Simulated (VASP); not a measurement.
# Cd2Ni: a set of VASP runs

Aim: see what Cd2Ni gives as the level of theory, the job and the settings change. The steps: rough relaxation of the start cell, second relaxation, reference run, total energy, forces and stress (LDA + U + SOC, through ASE), electric field gradients (optPBE-vdW), relaxation driven by ASE (PBEsol + D3) and relaxing cell and atoms (BLYP, through ASE), changed input. The cell is invented: other elements were put on sites of a known structure type. It may not be a known or stable phase. Left out of this account: 1 further run (relaxation: it ended without a result to show).

Method: PBE, spin-polarised from a ferromagnetic start (one magnetic atom a cell); plane waves and PAW (Cd, Ni), in the first sound run; inputs show where later runs differ, in VASP 6.6.1.

### Step 1. The structure

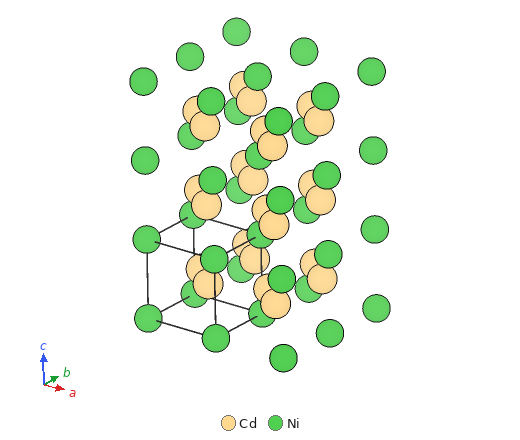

Start, viewed slightly off an axis; cadmium orange, nickel green. 2×2×3 cells are drawn. Some periodic images of atoms are drawn too.

### Step 2. Rough relaxation of the start cell

The start is only an estimate, so a cheap relaxation brings it near a minimum before any careful run. PBE, the usual starting point, adds the gradient of the density.

Contents of INCAR:

```
SYSTEM = Cd2Ni
PREC = Normal
ENCUT = 400
EDIFF = 1E-05
NELM = 60
ISMEAR = -1
SIGMA = 0.05
LREAL = .FALSE.
ALGO = Fast
GGA = PE
NBANDS = 24
ISPIN = 2
MAGMOM = 0 0 1
LMAXMIX = 4
LORBIT = 11
LWAVE = .FALSE.
LCHARG = .FALSE.
IBRION = 2
NSW = 40
ISIF = 3
EDIFFG = -0.04
```

Contents of POSCAR:

```
Cd2Ni
1.0
    4.5335227100      0.0000000000      0.0000000000
   -2.2667613600      3.9261458400      0.0000000000
    0.0000000000      0.0000000000      3.2055296000
Cd Ni
2 1
Direct
    0.3333333300      0.6666666700      0.5000000000
    0.6666666700      0.3333333300      0.5000000000
    0.0000000000      0.0000000000      0.0000000000
```

Contents of KPOINTS:

```
Automatic mesh
0
Gamma
4 4 5
0 0 0
```

PAW data sets: Cd and Ni (PBE family, release 64).

The run is started by

```bash
$ mpirun -np 1 vasp_std
```

Log:

```text
[banner, memory and clock lines left out]
running    1 mpi-ranks, on    1 nodes
 distrk:  each k-point on    1 cores,    1 groups
 distr:  one band on    1 cores,    1 groups

 POSCAR found type information on POSCAR CdNi
 POSCAR found :  2 types and       3 ions
 LDA part: xc-table for (Slater+PW92), standard interpolation
 POSCAR, INCAR and KPOINTS ok, starting setup
 FFT: planning ... GRIDC
 FFT: planning ... GRID_SOFT
 FFT: planning ... GRID
 WAVECAR not read
 entering main loop
       N       E                     dE             d eps       ncg     rms          rms(c)
DAV:   1     0.226814162344E+03    0.22681E+03   -0.14121E+04  1152   0.125E+03
DAV:   2     0.985691488122E+00   -0.22583E+03   -0.21412E+03  1208   0.340E+02
DAV:   3    -0.632087880916E+01   -0.73066E+01   -0.72113E+01  1360   0.769E+01
DAV:   4    -0.637083920231E+01   -0.49960E-01   -0.49955E-01  1352   0.576E+00
DAV:   5    -0.637202648090E+01   -0.11873E-02   -0.11872E-02  1408   0.846E-01    0.861E+00
RMM:   6    -0.708083579559E+01   -0.70881E+00   -0.45962E+00  1152   0.186E+01    0.109E+01
RMM:   7    -0.595479728548E+01    0.11260E+01   -0.17617E+00  1152   0.104E+01    0.475E+00
RMM:   8    -0.592509747118E+01    0.29700E-01   -0.96042E-02  1152   0.256E+00    0.201E+00
RMM:   9    -0.592599289779E+01   -0.89543E-03   -0.19791E-02  1152   0.110E+00    0.988E-01
RMM:  10    -0.592265451052E+01    0.33384E-02   -0.33041E-03  1157   0.594E-01    0.125E-01
RMM:  11    -0.592256360952E+01    0.90901E-04   -0.50293E-04  1155   0.174E-01    0.606E-02
RMM:  12    -0.592257879976E+01   -0.15190E-04   -0.11261E-04   982   0.998E-02    0.315E-02
RMM:  13    -0.592258657756E+01   -0.77778E-05   -0.30731E-05   835   0.422E-02
   1 F= -.59225866E+01 E0= -.59127009E+01  d E =-.592259E+01  mag=     0.3200
 curvature:   0.00 expect dE= 0.000E+00 dE for cont linesearch  0.000E+00
 trial: gam= 0.00000 g(F)=  0.120E-42 g(S)=  0.303E+00 ort = 0.000E+00 (trialstep = 0.100E+01)
 search vector abs. value=  0.303E+00
 bond charge predicted
       N       E                     dE             d eps       ncg     rms          rms(c)
DAV:   1    -0.798467000584E+01   -0.20621E+01   -0.60004E+01  1320   0.616E+01    0.986E+00
RMM:   2    -0.890585963767E+01   -0.92119E+00   -0.86448E+00  1152   0.247E+01    0.147E+01
RMM:   3    -0.641356266221E+01    0.24923E+01   -0.38234E+00  1152   0.150E+01    0.359E+00
RMM:   4    -0.619498070989E+01    0.21858E+00   -0.25336E-01  1152   0.342E+00    0.142E+00
RMM:   5    -0.618066731644E+01    0.14313E-01   -0.68240E-02  1152   0.230E+00    0.106E+00
RMM:   6    -0.617556094581E+01    0.51064E-02   -0.19217E-02  1152   0.134E+00    0.411E-01
RMM:   7    -0.617538305633E+01    0.17789E-03   -0.13989E-03  1175   0.288E-01    0.222E-01
RMM:   8    -0.617520131276E+01    0.18174E-03   -0.30877E-04  1148   0.135E-01    0.644E-02
RMM:   9    -0.617518981487E+01    0.11498E-04   -0.90191E-05   958   0.675E-02    0.210E-02
RMM:  10    -0.617519265412E+01   -0.28393E-05   -0.22952E-05   785   0.300E-02
   2 F= -.61751927E+01 E0= -.61671794E+01  d E =-.252606E+00  mag=     0.0002
[...]
3 F= -.62510275E+01 E0= -.62422464E+01  d E =-.328441E+00  mag=    -0.0000
[...]
4 F= -.62538325E+01 E0= -.62455975E+01  d E =-.331246E+00  mag=    -0.0000
[...]
5 F= -.62537391E+01 E0= -.62453438E+01  d E =-.331153E+00  mag=     0.0000
 curvature:  -0.56 expect dE=-0.404E-03 dE for cont linesearch -0.335E-03
 ZBRENT: accuracy reached
 trial: gam= 0.00000 g(F)=  0.356E-43 g(S)=  0.723E-03 ort =-0.135E-01 (trialstep = 0.116E+01)
 search vector abs. value=  0.723E-03
 bond charge predicted
       N       E                     dE             d eps       ncg     rms          rms(c)
DAV:   1    -0.625927123025E+01   -0.55307E-02   -0.18005E-01  1272   0.336E+00    0.458E-01
RMM:   2    -0.625969806927E+01   -0.42684E-03   -0.11653E-02  1152   0.962E-01    0.706E-01
RMM:   3    -0.625557828569E+01    0.41198E-02   -0.69145E-03  1152   0.684E-01    0.268E-01
RMM:   4    -0.625444911402E+01    0.11292E-02   -0.10138E-03  1152   0.265E-01    0.576E-02
RMM:   5    -0.625442449655E+01    0.24617E-04   -0.14806E-04  1152   0.101E-01    0.318E-02
RMM:   6    -0.625442636274E+01   -0.18662E-05   -0.39406E-05   870   0.588E-02
   6 F= -.62544264E+01 E0= -.62462844E+01  d E =-.687284E-03  mag=    -0.0000
 trial-energy change:   -0.000687  1 .order   -0.000447   -0.000837   -0.000057
 step:   1.1863(harm=  1.2414)  dis= 0.00000  next Energy=    -6.254427 (dE=-0.688E-03)
 reached required accuracy - stopping structural energy minimisation
```

Wall time 52 s (1 MPI rank of AMD EPYC 7R43, shared host); peak memory 0.1 GiB.

The logs omit lines about the potential files and the build; timing stands in the text.

Parts of OUTCAR (step 2):

```text
ion  position               nearest neighbor table
   1  0.333  0.667  0.500-   2 2.62   2 2.62   2 2.62   3 3.07   3 3.07   3 3.07   3 3.07   3 3.07
                             3 3.07
   2  0.667  0.333  0.500-   1 2.62   1 2.62   1 2.62   3 3.07   3 3.07   3 3.07   3 3.07   3 3.07
                             3 3.07
   3  0.000  0.000  0.000-   1 3.07   2 3.07   1 3.07   2 3.07   2 3.07   2 3.07   1 3.07   1 3.07
                             2 3.07   2 3.07   1 3.07   1 3.07

  LATTYP: Found a hexagonal cell.
 ALAT       =     4.5335227100
 C/A-ratio  =     0.7070725802

 Subroutine GETGRP returns: Found 24 space group operations
 (whereof 24 operations were pure point group operations)

The static configuration has the point symmetry D_6h.

 Found     12 irreducible k-points:

   k-points           NKPTS =     12   k-points in BZ     NKDIM =     12   number of bands    NBANDS=     24

   dimension x,y,z NGX =    24 NGY =   24 NGZ =   16
   dimension x,y,z NGXF=    48 NGYF=   48 NGZF=   32

   ENCUT  =  400.0 eV  29.40 Ry    5.42 a.u.   7.39  7.39  5.23*2*pi/ulx,y,z

   NELECT =      34.0000    total number of electrons

 k-points in reciprocal lattice and weights: Automatic mesh
   0.00000000  0.00000000  0.00000000       0.013
   0.25000000  0.00000000  0.00000000       0.075
   0.50000000  0.00000000  0.00000000       0.038
   0.25000000  0.25000000  0.00000000       0.075
   0.00000000  0.00000000  0.20000000       0.025
   0.25000000  0.00000000  0.20000000       0.150
   0.50000000  0.00000000  0.20000000       0.075
   0.25000000  0.25000000  0.20000000       0.150
   0.00000000  0.00000000  0.40000000       0.025
   0.25000000  0.00000000  0.40000000       0.150
   0.50000000  0.00000000  0.40000000       0.075
   0.25000000  0.25000000  0.40000000       0.150

 average (electrostatic) potential at core
       1 -38.2337       2 -38.2337       3 -86.5884

 E-fermi :   4.1271

 spin component 1
 k-point     1 :       0.0000    0.0000    0.0000
  band No.  band energies     occupation
    ...
     12       2.2904      1.00000
     13       2.2904      1.00000
     14       2.3423      1.00000
     15       3.4991      1.00000
     16       3.4991      1.00000
     17       6.3427      0.00000
     18       6.5921      0.00000
     19       6.5921      0.00000
     20       6.6776      0.00000
     21       6.6776      0.00000
    ...

 k-point     2 :       0.2500    0.0000    0.0000
  band No.  band energies     occupation
    ...
     13       2.3226      1.00000
     14       2.3450      1.00000
     15       3.4782      1.00000
     16       3.4783      1.00000
     17       3.5025      1.00000
     18       4.1887      0.22566
     19       5.8163      0.00000
     20       9.4539      0.00000
     21       9.9776      0.00000
     22      11.9358      0.00000
    ...

 k-point     3 :       0.5000    0.0000    0.0000
  band No.  band energies     occupation
    ...
     14       2.5736      1.00000
     15       2.9441      1.00000
     16       3.0318      1.00000
     17       3.4619      1.00000
     18       3.5058      1.00000
     19       5.6493      0.00000
     20      13.6536      0.00000
     21      13.8255      0.00000
     22      13.9297      0.00000
     23      14.2066      0.00000
    ...

 k-point     4 :       0.2500    0.2500    0.0000
  band No.  band energies     occupation
    ...
     14       2.5659      1.00000
     15       3.0114      1.00000
     16       3.2440      1.00000
     17       3.4728      1.00000
     18       3.4965      1.00000
     19       8.6216      0.00000
     20       8.7426      0.00000
     21      13.4137      0.00000
     22      15.1412      0.00000
     23      15.3023      0.00000
    ...

 k-point     5 :       0.0000    0.0000    0.2000
  band No.  band energies     occupation
    ...
     12       2.6725      1.00000
     13       2.6725      1.00000
     14       2.7164      1.00000
     15       3.1780      1.00000
     16       3.1780      1.00000
     17       6.7881      0.00000
     18       7.1990      0.00000
     19       7.1991      0.00000
     20       7.6905      0.00000
     21       7.6905      0.00000
    ...

 k-point     6 :       0.2500    0.0000    0.2000
  band No.  band energies     occupation
    ...
     13       2.6287      1.00000
     14       2.7203      1.00000
     15       3.1097      1.00000
     16       3.1499      1.00000
     17       3.9496      0.97204
     18       5.2360      0.00000
     19       6.1988      0.00000
     20       9.8164      0.00000
     21      10.2768      0.00000
     22      10.6735      0.00000
    ...

  Total        0.0372604      0.0372604      0.0733678     -0.0000000      0.0000000      0.0000000
  in kB        1.1151435      1.1151435      2.1957825     -0.0000000      0.0000000      0.0000000
  external PRESSURE =       1.4753565 kB  Pullay stress =       0.0000000 kB

  energy-cutoff  :      400.00
  volume of cell :       53.53
      direct lattice vectors                 reciprocal lattice vectors
     4.665685901 -0.000000000  0.000000000     0.214330759  0.123743921  0.000000000
    -2.332842956  4.040602522 -0.000000000     0.000000000  0.247487842 -0.000000000
    -0.000000000  0.000000000  2.839653629    -0.000000000 -0.000000000  0.352155626

 POSITION                                       TOTAL-FORCE (eV/Angst)
 -----------------------------------------------------------------------------------
     -0.00000      2.69374      1.41983        -0.000000      0.000000     -0.000000
      2.33284      1.34687      1.41983         0.000000     -0.000000      0.000000
      0.00000      0.00000      0.00000        -0.000000      0.000000      0.000000
 -----------------------------------------------------------------------------------
    total drift:                                0.000000     -0.000000     -0.000000

  FREE ENERGIE OF THE ION-ELECTRON SYSTEM (eV)
  ---------------------------------------------------
  free  energy   TOTEN  =        -6.2544263627 eV

  energy  without entropy=       -6.2381424439  energy(sigma->0) =       -6.24628440

 reached required accuracy - stopping structural energy minimisation

 total charge
# of ion       s       p       d       tot
------------------------------------------
    1        0.524   0.372   9.486  10.381
    2        0.524   0.372   9.486  10.381
    3        0.331   0.244   8.394   8.968
--------------------------------------------------
tot          1.378   0.987  27.366  29.731

 magnetization (x)
# of ion       s       p       d       tot
------------------------------------------
    1        0.000  -0.000  -0.000  -0.000
    2        0.000  -0.000  -0.000  -0.000
    3       -0.000  -0.000  -0.000  -0.000
--------------------------------------------------
tot         -0.000  -0.000  -0.000  -0.000

[... 6 further parts left out ...]
```

CONTCAR:

```
Cd2Ni
   1.00000000000000
     4.6656859012111891   -0.0000000001672425    0.0000000000000000
    -2.3328429558961932    4.0406025215101744   -0.0000000000000000
    -0.0000000000000000    0.0000000000000000    2.8396536286960083
  Cd              Ni
     2     1
Direct
     0.3333333300000021    0.6666666699999979    0.5000000000000000
     0.6666666699999979    0.3333333300000021    0.5000000000000000
     0.0000000000000000    0.0000000000000000    0.0000000000000000
```

The moments of the start collapse, so the state is non-magnetic; other starts or orders were not tried. The k-mesh is coarse for a metal. LASPH is off, so gradient terms of the non-spherical density inside the spheres are left out; for open d or f shells this can shift gaps and moments. This relaxation is a rough one on cheap settings, only to bring the start near its minimum. The run keeps the 24 symmetry operations of its start, so it cannot find a distortion of lower symmetry.

The steps of the relaxation:

```csv
step,energy less that of the first step (eV),largest force (eV/Å),pressure (GPa),volume (Å³)
1,0.0000,0.0000,-1.77,57.06
2,-0.2526,0.0000,-2.24,55.21
3,-0.3284,0.0000,-0.49,53.36
4,-0.3312,0.0000,-0.98,53.67
5,-0.3312,0.0000,-0.06,53.60
6,-0.3318,0.0000,0.15,53.53
```

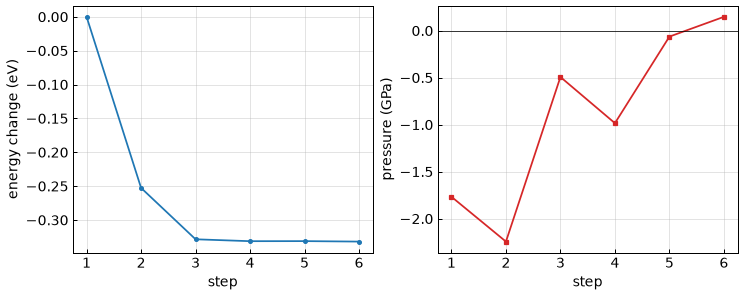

Energy and pressure along the relaxation.

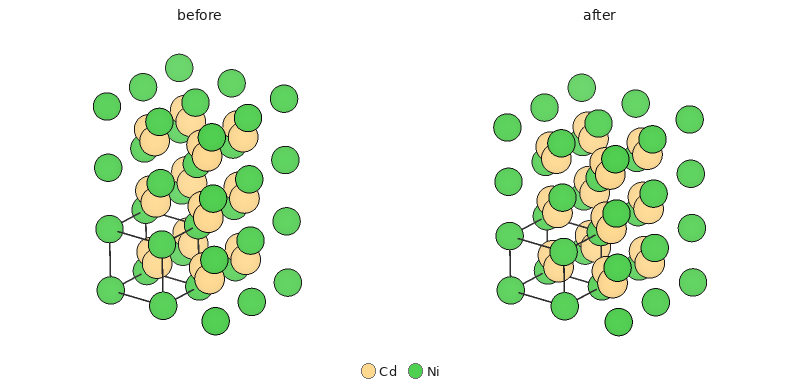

The structure before and after the relaxation, drawn at the same scale.

```csv
"conventional cell, symmetrised",before,after,change
a (Å),4.534,4.666,+2.9 %
b (Å),4.534,4.666,+2.9 %
c (Å),3.206,2.840,-11.4 %
volume (Å³/atom),19.02,17.84,-6.2 %
```

The relaxed structure:

```xyz
3
Lattice="4.6657 0.0000 0.0000 -2.3328 4.0406 0.0000 0.0000 0.0000 2.8397" Properties=species:S:1:pos:R:3 pbc="T T T"
Cd    0.0000    2.6937    1.4198
Cd    2.3328    1.3469    1.4198
Ni    0.0000    0.0000    0.0000
```

This step gave:

* electrons: 34
* bands: 24
* irreducible k-points: 12
* symmetry operations: 24
* free energy (TOTEN): -6.254 eV
* energy at zero smearing: -6.246 eV
* Fermi energy: 4.127 eV
* pressure: 0.1475 GPa
* metallic: yes
* SCF cycles over all ionic steps: 52

The spin moment in the PAW sphere vanishes on all atoms.

It ends with forces that vanish by symmetry and a pressure of 0.15 GPa.

(Continued in part 2 of 5.)

[Lines on the potential files, build, host, timing and source positions are cut from VASP's logs without a mark.]

[Logs are printed without paths, hosts, clocks, repeated set-up lines and the standing remarks that a program may print on its own settings, such as how far it seeks lower states.]

[Hosts, paths, dates, database ids (printed as entryN), source tags and the programs' standing remarks are cut or masked in the printed files.]

[A measured line is paired with the nearest computed mode of its activity, which favours agreement.]

[In band tables of VASP the shares of atoms and orbitals are scaled to a sum of 1 inside the atoms' spheres.]
